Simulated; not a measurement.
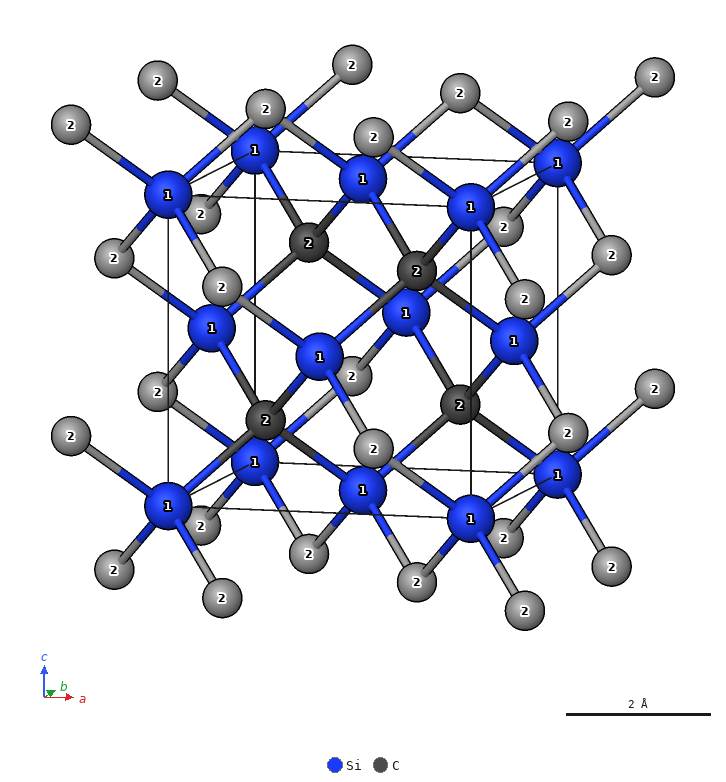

Fig. 1: The input geometry (ball-and-stick view of the cell 4 times as large as that of the calculation, set on its symmetry axes, seen slightly off an axis; neighbours outside the cell are drawn fainter; atoms are numbered from 1 in the order of the input). An atom can appear more than once, as a periodic image.

# Single-point calculation, with input and output: SiC

- system: SiC (2 atoms in the cell)
- method: DFT, PBE, plane waves, PAW, no spin polarisation

The structure derives from an entry of the Crystallography Open Database. Figures and captions count atoms from 1; the log counts them from 0 in places.

## Input
```yaml
crystal:
  lattice:
    - [0.0, 2.1898640979, 2.1898640979]
    - [2.1898640979, 0.0, 2.1898640979]
    - [2.1898640979, 2.1898640979, 0.0]
  atoms:
    - { symbol: Si, position: [0.0, 0.0, 0.0] }
    - { symbol: C, position: [0.75, 0.75, 0.75] }
basis:
  ecutwfc: 420
kpoints:
  mp_grid: { grid: [12, 12, 12] }
hamiltonian:
  xc: pbe
scf:
  occupations: { method: gaussian, width: 0.02 }
  convergence: { dr2_threshold: 1.0e-06 }
  mixing: { algorithm: broyden, beta: 0.2, ndim: 4 }
output:
  forces: true
  eigenvalues: true
  stress: true
```

Hardware: 4 threads of Intel Xeon (Granite Rapids), 32 GiB of memory available, shared host.

Run as:
```bash
dft run input.yaml --threads 4 --pin off --max-ram 10240MiB --backend cpu --events-out ev --progress --plain --runs-dir out
```

## What the program printed
```
Warning: scf.convergence.dr2_threshold = 1e-6 eV is looser than this run's default, which is 1e-7 eV or tighter. The error in the forces grows as the threshold's square root, so leave the key out unless less accurate forces are enough
Warning: output.stress: scf.convergence.dr2_threshold = 1e-6 eV is looser than the 2e-10 eV advised for a printed stress (1e-10 eV for each atom of the cell: 2). What an SCF threshold leaves in a stress goes as its square root, and in the free energy as the threshold itself, and one threshold admits the most on a small cell: of the crystals measured, under no hybrid functional and no lock of the moments, on runs that ended without the residual-converged pass, on stresses that held no estimate of that error, the worst erred by over 100 MPa in a component at 1e-7 eV an atom and by under 5 at 1e-10. Set scf.convergence.dr2_threshold to 2e-10 eV or tighter. The threshold is an SCF's pass mark: one that does not reach it within its budget of iterations ends unconverged, or closes short of it on a stop that the run arms, and scf.convergence.dr2_threshold's page says what that costs each kind of run
Engine: dft, x86_64-unknown-linux-gnu
Pseudopotentials: kind: paw
Pseudopotential: Si, paw, valence charge 4, recommended cutoff 420 eV (normal), Si.paw
Pseudopotential: C, paw, valence charge 4, recommended cutoff 420 eV (normal), C.paw
Functional definition: PBE
  parameter kappa = 0.804
  parameter beta = 0.06672455060314922
  exchange = pbe_x(kappa = kappa, mu = beta*pi^2/3)
  correlation = pbe_c(beta = beta)
Crystal: 2 atoms, lattice volume = 21.003 Å³
Basis set: ecut = 420 eV, 411 PW (Γ), exchange–correlation on 48×48×48 points (8 copies of the dense FFT grid, shifted against one another)
Bands: 8, of which v1, the nominal top of the filled ones, is band 4 counted from 1 (3 counted from 0)
Symmetry: 24 space group operations
Space group: F-43m (ITA 216), of the structure as read, at distance tolerance 2.8e-5 Å
k-points: 72 of 1728 (time reversal used)
Non-local potential: Si, projectors of the file, l = 0: 2, l = 1: 2, l = 2: 2
Non-local potential: C, projectors of the file, l = 0: 2, l = 1: 2, l = 2: 1
PAW form: soft (Blöchl's): semilocal exchange-correlation on the pseudo side does not see the compensation charge
PAW one-centre angular grid: Si, 110 points (default); XC on 64 Gauss nodes
PAW one-centre angular grid: C, 110 points (default); XC on 64 Gauss nodes
Initial density: superposition of atomic densities (neutral atoms: chi_scale 0, normalization atom), corrected by the library's trained network
Initial wavefunctions: pseudopotential atomic-orbital guess
Functional: x = pbe(κ = 0.804, μ = 0.2195149727645171), c = pbe(β = 0.06672455060314922)
SCF iter   1: F=—  HF=-887.160273 eV  |F-HF|=—  |Δ(HF+E_count)|=         —  Δρ=2.38e-3  dr2=1.27e-3  ethr=1.77e-3  ⟨swp⟩=6.1  Hψ=4850  notcnv=0
preconditioner: auto → none  [insulator: Δε(μ)=1.348 eV  Ē_g=13.903 eV  σ=0.020 eV  W_gap=1.00  n_scr=0 (ndim 4)  ℏωp=22.9 eV  f_vac=0.000  D(μ)=0.00/eV (n_scr^D=0)  ε∞_Penn≈3.7]
SCF iter   2: F=—  HF=-887.160171 eV  |F-HF|=—  |Δ(HF+E_count)|=   1.02e-4  Δρ=1.26e-3  dr2=2.82e-4  ethr=1.59e-5  ⟨swp⟩=2.1  Hψ=1288  notcnv=0  κ⁻¹=1.0e0(r=1)
SCF iter   3: F=—  HF=-887.160181 eV  |F-HF|=—  |Δ(HF+E_count)|=   1.01e-5  Δρ=5.84e-4  dr2=2.49e-5  ethr=3.53e-6  ⟨swp⟩=2.0  Hψ=843  notcnv=0  κ⁻¹=1.4e-3(r=2)
SCF iter   4: F=—  HF=-887.160255 eV  |F-HF|=—  |Δ(HF+E_count)|=   7.41e-5  Δρ=4.36e-4  dr2=4.60e-5  ethr=3.11e-7  ⟨swp⟩=2.0  Hψ=870  notcnv=0  κ⁻¹=2.0e-4(r=3)
SCF iter   5: F=-887.160241 eV  HF=-887.160240 eV  |F-HF|=2.33e-7  |Δ(HF+E_count)|=   1.48e-5  Δρ=2.96e-5  dr2=9.59e-8  ethr=1.25e-8  ⟨swp⟩=4.1  Hψ=3264  notcnv=0
SCF 1 converged in 5 iterations: F = -887.160241 eV  dr2 = 9.59e-8
  greatest PAW one-centre occupation: 0.643 electrons in one spin orbital (limit 2), on the C atom at site 1 (counted from 0), in its partial waves of l = 0
SCF converged after 5 iterations
Stability not checked: this state was not tested for a lower state beside it, because the mixer in use, unlike msr1, does not test its closes by its own steps (another_mixer; see scf.mixing.algorithm and scf.lower_state_search)
Free energy (F): -887.160241 eV
Harris-Foulkes:  -887.160240 eV  (|F-HF|=2.33e-7)
Internal energy: -887.160241 eV  (E = F + TS)
E sigma→0 (E₀):  -887.160241 eV
Fermi energy:    9.979229 eV
--- Per-component energies (eV) ---
  E_band       = 27.507634
  E_kinetic    = 134.917319
  E_local      = -105.315976  (includes V_loc(G=0)·N_el)
  E_nonlocal   = 51.664571
  E_hartree    = 32.203113
  E_xc         = -105.237162
  E_vxc        = -109.023383  (∫ρ·V_xc dr)
  E_paw        = -612.021174  (= ΣΔE_a)
  E_vpaw       = -9.141128  (= ΣTr[D̂ρ^β])
  E_aug_tail   = 0.000011  (compensation charges beyond the density's cutoff)
  E_ewald      = -283.370944
  E_smearing   = -0.000000  (= −TS)
  E_closure    = 0.000000  (closes the sum)
  Σ components = -887.160241   (vs F -887.160241, Δ=0.00e0)
--- Forces (eV/Å), atoms counted from 1 ---
  atom   1  Si    -0.00000000     0.00000000     0.00000000
  atom   2  C      0.00000000    -0.00000000    -0.00000000
  max |Σ_I F_I| component: 2.59e-16 eV/Å
--- Stress (GPa, compression-positive) ---
       -0.000130      -0.000000      -0.000000
       -0.000000      -0.000130       0.000000
       -0.000000       0.000000      -0.000130
  P = ⅓ Tr σ = -0.0001 GPa (-0.001 kbar)
--- Band table (eV; the first three rows and the last of 72) ---
  k-point 0: bands = ["-5.9944", "9.2927", "9.2927", "9.2927", "15.3326", "16.4995", "16.4995", "16.4995"]
  k-point 1: bands = ["-5.8602", "8.5667", "9.1982", "9.1982", "15.5904", "16.6369", "16.6734", "16.6734"]
  k-point 2: bands = ["-5.4616", "6.9317", "8.9639", "8.9639", "15.4924", "17.0144", "17.0144", "17.4993"]
  k-point 71: bands = ["-0.8226", "2.2908", "4.3732", "4.6653", "14.4801", "18.5855", "18.6087", "18.9978"]
```

## Key numbers

- outcome: converged
- space group (tolerance 0.01 Å): F-43m (216)
- electrons treated: 8
- free energy: −887.1602 eV
- Fermi energy: 9.979 eV
- gap on the k-point mesh: 1.37 eV
- pressure: 0.00 GPa
- largest force (length of the vector): under 0.001 eV/Å
- peak memory: 0.33 GiB

## Remarks

Settings chosen away from the usual ones: scf.convergence.dr2_threshold set to 1e-06; scf.mixing.algorithm set to broyden; scf.mixing.beta set to 0.2; scf.mixing.ndim set to 4. Warnings of the run: the SCF threshold is loose for the printed forces; the SCF threshold is looser than advised for the printed stress.
